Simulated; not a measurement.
**Single-point calculation, with input and output: C₄H₅ (charge −1)**

System: C₄H₅, charge −1.
Method: RKS B3LYP-D4/def2-TZVPPD.

The geometry comes from this level: PBE0-D4/def2-TZVPD.

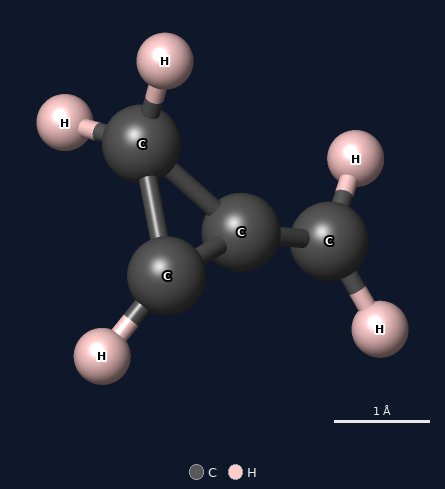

The structure as given in the input (ball-and-stick view, seen at a tilt).

### Input
```yaml
crystal:
  periodic: [false, false, false]
  atoms:
    - {symbol: C, position_ang: [0.638085, 0.782087, -0.593364]}
    - {symbol: C, position_ang: [-0.011001, -0.024086, 0.284562]}
    - {symbol: C, position_ang: [-1.379628, -0.262415, 0.817357]}
    - {symbol: C, position_ang: [-0.160068, -1.098010, 1.123967]}
    - {symbol: H, position_ang: [1.669187, 0.592951, -0.886512]}
    - {symbol: H, position_ang: [0.164337, 1.677035, -0.986630]}
    - {symbol: H, position_ang: [-2.132314, -0.551444, 0.063964]}
    - {symbol: H, position_ang: [-1.813928, 0.368807, 1.603472]}
    - {symbol: H, position_ang: [-0.004780, -2.153980, 0.925247]}
basis:
  gaussian: {orbitals: "def2-TZVPPD.json"}
total_charge: -1
hamiltonian: {xc: {name: B3LYP}, dispersion: d4}
```

Machine: 2 threads of AMD EPYC, 11 GiB of memory available, shared host.

Launched with:
```bash
dft run in.yaml --threads 2 --pin off --events-out ev --progress --plain --max-ram 4352MiB
```

### Output
```
Functional definition: B3LYP
  name "B3LYP"
  cite "Stephens, Devlin, Chabalowski & Frisch, J. Phys. Chem. 98, 11623 (1994) doi:10.1021/j100096a001"
  cite "Becke, Phys. Rev. A 38, 3098 (1988) doi:10.1103/PhysRevA.38.3098"
  cite "Lee, Yang & Parr, Phys. Rev. B 37, 785 (1988) doi:10.1103/PhysRevB.37.785"
  cite "Vosko, Wilk & Nusair, Can. J. Phys. 58, 1200 (1980) doi:10.1139/p80-159"
  parameter a0 = 0.2
  parameter ax = 0.72
  parameter ac = 0.81
  exchange = (1 - a0 - ax)*slater_x + ax*b88_x + a0*exact_x
  correlation = (1 - ac)*vwn_rpa_c + ac*lyp_c
991 factors; their error is unknown
mean field evaluation 1: about -4222.9518 eV, gradient 4.6e1 eV
mean field evaluation 2: about -4213.5440 eV, gradient 7.1e1 eV
mean field evaluation 4: about -4228.3411 eV, gradient 6.9e0 eV
mean field evaluation 8: about -4228.4521 eV, gradient 1.3e-1 eV
mean field evaluation 16: about -4228.4378 eV, gradient 1.5e-4 eV
mean field -4228.43782682 eV, -155.3922239976 hartree, gradient 5.4e-5 eV, S^2 0.000000; 0 other end points of the search recorded, 0 dependent functions left out
reference -4228.43811172 eV, -155.3922344672 hartree; 15, 15 occupied and 218, 218 virtual orbitals, 991 factors
Total energy: -4228.72221737 eV, -155.4026751574 hartree
```

### Results in brief

| quantity | value |
| --- | --- |
| outcome | converged |
| total energy | −4228.7222 eV |
| mean-field energy | −4228.4381 eV |
| dispersion energy | −0.2841 eV |
| SCF solution under orbital rotations | stable |
| wall time | 3.7 s (CPU time 7 s) |
| peak memory | 0.49 GiB |
